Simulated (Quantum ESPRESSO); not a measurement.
# AgCl (Fm-3m): a volume series of phonon spectra

Which modes of AgCl drive its thermal expansion?

Experimental results on record:
- volume expansion coefficient 98.7 1e-6/K near room temperature (given in “Descriptors for thermal expansion in solids”, 2017, arXiv:1701.03966)
- heat capacity C_P per formula unit 53 J/mol/K near room temperature (given in “High-Throughput Prediction of Finite-Temperature Properties using the Quasi-Harmonic Approximation”, 2016, arXiv:1603.06924)

Program: Quantum ESPRESSO 7.5. Level of theory: DFT LDA, scalar-relativistic, plane waves, GBRV ultrasoft pseudopotentials. Results are calculated unless marked as measured.

The database entry behind the starting cell differs from later determinations by our own check (an axis about 1.4 % short against later determinations), so it need not match the best structure at ambient conditions.

## Step 1: Starting point

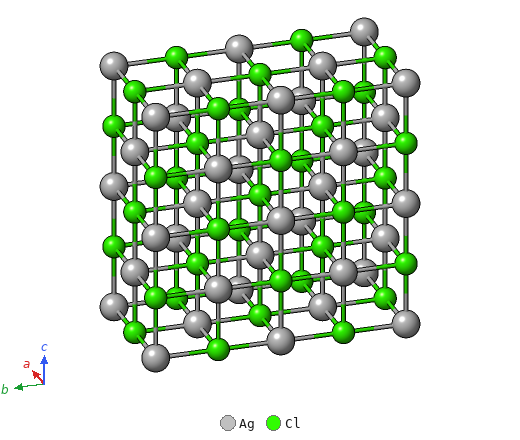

Start, viewed from a free direction; silver light grey, chlorine green. 1×2×2 cells are drawn. This picture shows the conventional cell, with its axes. Some periodic images of atoms are drawn too.

Structure file:

```cif
data_structure
_symmetry_space_group_name_H-M 'P 1'
_symmetry_Int_Tables_number 1
_cell_length_a 3.8679
_cell_length_b 3.8679
_cell_length_c 3.8679
_cell_angle_alpha 60.000
_cell_angle_beta 60.000
_cell_angle_gamma 60.000
_cell_volume 40.92
loop_
_atom_site_label
_atom_site_type_symbol
_atom_site_fract_x
_atom_site_fract_y
_atom_site_fract_z
_atom_site_occupancy
Ag1 Ag 0.00000 0.00000 0.00000 1
Cl2 Cl 0.50000 0.50000 0.50000 1
```

## Step 2: Probe on a coarse mesh

A cheap single point shows whether the cell is a metal or an insulator and how far it is from rest; that sets the k-mesh and the occupations of what follows.

Input file probe.in:

```
&control
   calculation = 'scf'
   prefix = 'x'
   outdir = './tmp'
   pseudo_dir = './pseudo'
   tprnfor = .true.
   tstress = .true.
   verbosity = 'high'
/
&system
   ibrav = 0
   nat = 2
   ntyp = 2
   ecutwfc = 40.0
   ecutrho = 240.0
   occupations = 'smearing'
   smearing = 'gaussian'
   degauss = 0.01
/
&electrons
   conv_thr = 1.0d-07
   mixing_beta = 0.7
   electron_maxstep = 100
/
ATOMIC_SPECIES
 Ag    107.8682  Ag.upf
 Cl     35.4500  Cl.upf
CELL_PARAMETERS angstrom
     0.000000000    2.735000000    2.735000000
     2.735000000    0.000000000    2.735000000
     2.735000000    2.735000000    0.000000000
ATOMIC_POSITIONS crystal
 Ag     0.000000000   0.000000000   0.000000000
 Cl     0.500000000   0.500000000   0.500000000
K_POINTS automatic
 6 6 6 0 0 0
```

Command:

```sh
OMP_NUM_THREADS=1 mpirun -n 8 pw.x -nk 8 -in probe.in > probe.out
```

The log of the run:

```text
Program PWSCF v.7.5

     This program is part of the open-source Quantum ESPRESSO suite
     for quantum simulation of materials; please cite
         "P. Giannozzi et al., J. Phys.:Condens. Matter 21 395502 (2009);
         "P. Giannozzi et al., J. Phys.:Condens. Matter 29 465901 (2017);
         "P. Giannozzi et al., J. Chem. Phys. 152 154105 (2020);
     in publications or presentations arising from this work. More details at

     Message from routine setup:
     using ibrav=0 with symmetry is DISCOURAGED, use correct ibrav instead

     G-vector sticks info
     --------------------
     sticks:   dense  smooth     PW     G-vecs:    dense   smooth      PW
     Sum         877     583    187                17261     9409    1639

     Using Slab Decomposition

     bravais-lattice index     =            0
     lattice parameter (alat)  =       7.3092  a.u.
     unit-cell volume          =     276.1205 (a.u.)^3
     number of atoms/cell      =            2
     number of atomic types    =            2
     number of electrons       =        26.00
     number of Kohn-Sham states=           17
     kinetic-energy cutoff     =      40.0000  Ry
     charge density cutoff     =     240.0000  Ry
     scf convergence threshold =      1.0E-07
     mixing beta               =       0.7000
     number of iterations used =            8  plain     mixing
     Exchange-correlation=  SLA  PZ   NOGX NOGC
                           (   1   1   0   0   0   0   0)

     celldm(1)=   7.309223  celldm(2)=   0.000000  celldm(3)=   0.000000
     celldm(4)=   0.000000  celldm(5)=   0.000000  celldm(6)=   0.000000

     crystal axes: (cart. coord. in units of alat)
               a(1) = (   0.000000   0.707107   0.707107 )
               a(2) = (   0.707107   0.000000   0.707107 )
               a(3) = (   0.707107   0.707107   0.000000 )

     reciprocal axes: (cart. coord. in units 2 pi/alat)
               b(1) = ( -0.707107  0.707107  0.707107 )
               b(2) = (  0.707107 -0.707107  0.707107 )
               b(3) = (  0.707107  0.707107 -0.707107 )

     PseudoPot. # 1 for Ag read from file:
     ./pseudo/Ag.upf
     Pseudo is Ultrasoft + core correction, Zval = 19.0
     Using radial grid of  887 points,  6 beta functions with:
                l(1) =   0
                l(2) =   0
                l(3) =   1
                l(4) =   1
                l(5) =   2
                l(6) =   2
     Q(r) pseudized with  6 coefficients,  rinner =    1.300   1.300   1.300
                                                       1.300   1.300

     PseudoPot. # 2 for Cl read from file:
     ./pseudo/Cl.upf
     Pseudo is Ultrasoft + core correction, Zval =  7.0
     Using radial grid of  909 points,  6 beta functions with:
                l(1) =   0
                l(2) =   0
                l(3) =   1
                l(4) =   1
                l(5) =   2
                l(6) =   2
     Q(r) pseudized with  8 coefficients,  rinner =    1.300   1.300   1.300
                                                       1.300   1.300

     atomic species   valence    mass     pseudopotential
     Ag               19.00   107.86820     Ag( 1.00)
     Cl                7.00    35.45000     Cl( 1.00)

     48 Sym. Ops., with inversion, found

                                    s                        frac. trans.

      isym =  1     identity

 cryst.   s( 1) = (     1          0          0      )
                  (     0          1          0      )
                  (     0          0          1      )

 cart.    s( 1) = (  1.0000000 -0.0000000  0.0000000 )
                  ( -0.0000000  1.0000000  0.0000000 )
                  ( -0.0000000  0.0000000  1.0000000 )

      isym =  2     180 deg rotation - cart. axis [0,0,1]

 cryst.   s( 2) = (     0          1         -1      )
                  (     1          0         -1      )
                  (     0          0         -1      )

 cart.    s( 2) = ( -1.0000000  0.0000000  0.0000000 )
                  (  0.0000000 -1.0000000  0.0000000 )
                  (  0.0000000 -0.0000000  1.0000000 )

      isym =  3     180 deg rotation - cart. axis [0,1,0]

 cryst.   s( 3) = (     0         -1          1      )
                  (     0         -1          0      )
                  (     1         -1          0      )

 cart.    s( 3) = ( -1.0000000 -0.0000000 -0.0000000 )
                  (  0.0000000  1.0000000 -0.0000000 )
                  (  0.0000000  0.0000000 -1.0000000 )

      isym =  4     180 deg rotation - cart. axis [1,0,0]

 cryst.   s( 4) = (    -1          0          0      )
                  (    -1          0          1      )
                  (    -1          1          0      )

 cart.    s( 4) = (  1.0000000  0.0000000 -0.0000000 )
                  ( -0.0000000 -1.0000000 -0.0000000 )
                  ( -0.0000000 -0.0000000 -1.0000000 )

      isym =  5     180 deg rotation - cart. axis [1,1,0]

 cryst.   s( 5) = (    -1          0          1      )
[...]
cart.    s( 5) = ( -0.0000000  1.0000000 -0.0000000 )
[...]
isym =  6     180 deg rotation - cart. axis [1,-1,0]

 cryst.   s( 6) = (     0         -1          0      )
[...]
cart.    s( 6) = (  0.0000000 -1.0000000 -0.0000000 )
[...]
isym =  7      90 deg rotation - cart. axis [0,0,-1]

 cryst.   s( 7) = (     0          1          0      )
[...]
cart.    s( 7) = (  0.0000000  1.0000000  0.0000000 )
[...]
isym =  8      90 deg rotation - cart. axis [0,0,1]

 cryst.   s( 8) = (     1          0         -1      )
[...]
cart.    s( 8) = ( -0.0000000 -1.0000000  0.0000000 )
[...]
isym =  9     180 deg rotation - cart. axis [1,0,1]

 cryst.   s( 9) = (    -1          1          0      )
[...]
cart.    s( 9) = (  0.0000000  0.0000000  1.0000000 )
[...]
isym = 10     180 deg rotation - cart. axis [-1,0,1]

 cryst.   s(10) = (     0          0         -1      )
[...]
cart.    s(10) = ( -0.0000000  0.0000000 -1.0000000 )
[...]
isym = 11      90 deg rotation - cart. axis [0,1,0]

 cryst.   s(11) = (     0          0          1      )
[...]
cart.    s(11) = ( -0.0000000 -0.0000000  1.0000000 )
[...]
isym = 12      90 deg rotation - cart. axis [0,-1,0]

 cryst.   s(12) = (     1         -1          0      )
[...]
k = 0.2357 0.2357-0.2357 (  1176 PWs)   bands (ev):

   -81.2266 -44.8182 -44.8162 -44.8162  -6.4382   3.3845   4.2872   4.2872
     6.1548   6.1548   6.4564   8.1140   8.1140  11.9870  15.3689  16.5911
    16.5911

     occupation numbers
     1.0000   1.0000   1.0000   1.0000   1.0000   1.0000   1.0000   1.0000
     1.0000   1.0000   1.0000   1.0000   1.0000   0.0000   0.0000   0.0000
     0.0000

          k =-0.3536-0.3536 0.3536 (  1170 PWs)   bands (ev):

   -81.2266 -44.8192 -44.8162 -44.8162  -6.2965   2.8403   4.0515   4.0515
     6.2646   6.2646   6.6054   8.5391   8.5391  12.3729  15.0738  15.8298
    15.8298

     occupation numbers
     1.0000   1.0000   1.0000   1.0000   1.0000   1.0000   1.0000   1.0000
     1.0000   1.0000   1.0000   0.9997   0.9997   0.0000   0.0000   0.0000
     0.0000

          k = 0.2357 0.0000-0.0000 (  1187 PWs)   bands (ev):

[...]
18.4655

     occupation numbers
[...]
0.0000

          k = 0.3536 0.1179-0.1179 (  1176 PWs)   bands (ev):

[...]
17.7519

     occupation numbers
[...]
0.0000

          k =-0.2357-0.4714 0.4714 (  1177 PWs)   bands (ev):

[...]
16.6936

     occupation numbers
[...]
0.0000

          k =-0.1179-0.3536 0.3536 (  1174 PWs)   bands (ev):

[...]
16.4100

     occupation numbers
[...]
0.0000

          k = 0.0000-0.2357 0.2357 (  1191 PWs)   bands (ev):

[...]
occupation numbers
[...]
k = 0.4714 0.0000-0.0000 (  1174 PWs)   bands (ev):

[...]
occupation numbers
[...]
k =-0.1179-0.5893 0.5893 (  1185 PWs)   bands (ev):

[...]
occupation numbers
[...]
k =-0.0000-0.4714 0.4714 (  1182 PWs)   bands (ev):

[...]
occupation numbers
[...]
k =-0.7071 0.0000 0.0000 (  1162 PWs)   bands (ev):

[...]
19.9786

     occupation numbers
[...]
0.0000

          k =-0.2357-0.4714 0.7071 (  1183 PWs)   bands (ev):

[...]
17.5569

     occupation numbers
[...]
0.0000

          k =-0.1179-0.3536 0.5893 (  1176 PWs)   bands (ev):

   -81.2265 -44.8184 -44.8176 -44.8169  -6.2566   3.5775   4.1515   4.2248
     6.1854   6.2684   6.5055   6.9944   7.6278  12.8933  14.6851  16.3248
    17.0339

     occupation numbers
     1.0000   1.0000   1.0000   1.0000   1.0000   1.0000   1.0000   1.0000
     1.0000   1.0000   1.0000   1.0000   1.0000   0.0000   0.0000   0.0000
     0.0000

          k =-0.7071 0.2357 0.0000 (  1182 PWs)   bands (ev):

   -81.2265 -44.8185 -44.8178 -44.8173  -6.2541   3.9903   4.2064   4.5015
     6.1540   6.3964   6.4007   6.4254   7.0616  11.8516  16.0788  16.5270
    17.2603

     occupation numbers
     1.0000   1.0000   1.0000   1.0000   1.0000   1.0000   1.0000   1.0000
     1.0000   1.0000   1.0000   1.0000   1.0000   0.0000   0.0000   0.0000
     0.0000

     the Fermi energy is     8.8731 ev

!    total energy              =    -329.04527616 Ry
     estimated scf accuracy    <          1.6E-09 Ry
     smearing contrib. (-TS)   =      -0.00000114 Ry
     internal energy E=F+TS    =    -329.04527502 Ry

     The total energy is F=E-TS. E is the sum of the following terms:
     one-electron contribution =    -180.72112937 Ry
     hartree contribution      =      99.60749761 Ry
     xc contribution           =     -38.03477004 Ry
     ewald contribution        =    -209.89687322 Ry

     convergence has been achieved in   8 iterations

     negative rho (up, down):  1.444E-02 0.000E+00

     Forces acting on atoms (cartesian axes, Ry/au):

     atom    1 type  1   force =     0.00000000    0.00000000   -0.00000000
     atom    2 type  2   force =     0.00000000    0.00000000   -0.00000000
     The non-local contrib.  to forces
     atom    1 type  1   force =     0.00000000    0.00000000    0.00000000
     atom    2 type  2   force =     0.00000000    0.00000000    0.00000000
     The ionic contribution  to forces
     atom    1 type  1   force =    -0.00000000   -0.00000000   -0.00000000
     atom    2 type  2   force =    -0.00000000    0.00000000   -0.00000000
     The local contribution  to forces
     atom    1 type  1   force =    -0.00000000   -0.00000000    0.00000000
     atom    2 type  2   force =     0.00000000    0.00000000    0.00000000
     The core correction contribution to forces
     atom    1 type  1   force =    -0.00000000   -0.00000000    0.00000000
     atom    2 type  2   force =     0.00000000    0.00000000    0.00000000
     The Hubbard contrib.    to forces
     atom    1 type  1   force =     0.00000000    0.00000000    0.00000000
     atom    2 type  2   force =     0.00000000    0.00000000    0.00000000
     The SCF correction term to forces
     atom    1 type  1   force =     0.00000000   -0.00000000   -0.00000000
     atom    2 type  2   force =     0.00000000   -0.00000000   -0.00000000

     Total force =     0.000000     Total SCF correction =     0.000000

     Computing stress (Cartesian axis) and pressure

     negative rho (up, down):  1.444E-02 0.000E+00
          total   stress  (Ry/bohr**3)                   (kbar)     P=      -44.94
  -0.00030552  -0.00000000  -0.00000000          -44.94       -0.00       -0.00
  -0.00000000  -0.00030552  -0.00000000           -0.00      -44.94       -0.00
  -0.00000000  -0.00000000  -0.00030552           -0.00       -0.00      -44.94

     kinetic stress (kbar)  27701.85     -0.00     -0.00
                               -0.00  27701.85     -0.00
                               -0.00     -0.00  27701.85

     local   stress (kbar)  -8683.34     -0.00      0.00
                               -0.00  -8683.34      0.00
                                0.00      0.00  -8683.34

     nonloc. stress (kbar)   6513.07     -0.00     -0.00
                               -0.00   6513.07      0.00
                               -0.00     -0.00   6513.07

     hartree stress (kbar)  17688.86      0.00     -0.00
                                0.00  17688.86     -0.00
                               -0.00     -0.00  17688.86

     exc-cor stress (kbar)  -3372.21      0.00      0.00
                                0.00  -3372.21      0.00
                                0.00      0.00  -3372.21

     corecor stress (kbar)  -2618.50      0.00     -0.00
                                0.00  -2618.50     -0.00
                               -0.00     -0.00  -2618.50

     ewald   stress (kbar) -37274.67      0.00      0.00
                                0.00 -37274.67      0.00
                                0.00      0.00 -37274.67

     hubbard stress (kbar)      0.00      0.00      0.00
                                0.00      0.00      0.00
                                0.00      0.00      0.00

     DFT-D   stress (kbar)      0.00      0.00      0.00
[...]
XDM     stress (kbar)      0.00      0.00      0.00
[...]
dft-nl  stress (kbar)      0.00      0.00      0.00
                                0.00      0.00      0.00
                                0.00      0.00      0.00

     TS-vdW  stress (kbar)      0.00      0.00      0.00
                                0.00      0.00      0.00
                                0.00      0.00      0.00

     MDB     stress (kbar)      0.00      0.00      0.00
                                0.00      0.00      0.00
                                0.00      0.00      0.00

     3D-RISM stress (kbar)      0.00      0.00      0.00
                                0.00      0.00      0.00
                                0.00      0.00      0.00

     Writing all to output data dir ./tmp/x.save/ :
     XML data file, charge density, pseudopotentials, collected wavefunctions

   JOB DONE.
```

Elapsed: 1.9 s, on 8 MPI ranks of Arm Neoverse V2, shared host; 14 s of CPU time.

This step gave:

- volume per atom: 20.46 Å³
- pressure: -4.494 GPa
- gap on the k-mesh: 0.6039 eV

The start is under -4.5 GPa at this level and looks like an insulator or semiconductor on this mesh.

(Continued in part 2 of 8.)

[Logs are printed without paths, hosts, clocks, repeated set-up lines and the standing remarks that a program may print on its own settings, such as how far it seeks lower states.]

[Hosts, paths, dates, database ids (printed as entryN), source tags and the programs' standing remarks are cut or masked in the printed files.]

[A step with changed settings may run another functional than the one named; its input shows which.]

[Of the runs on displaced cells, only some may be shown.]
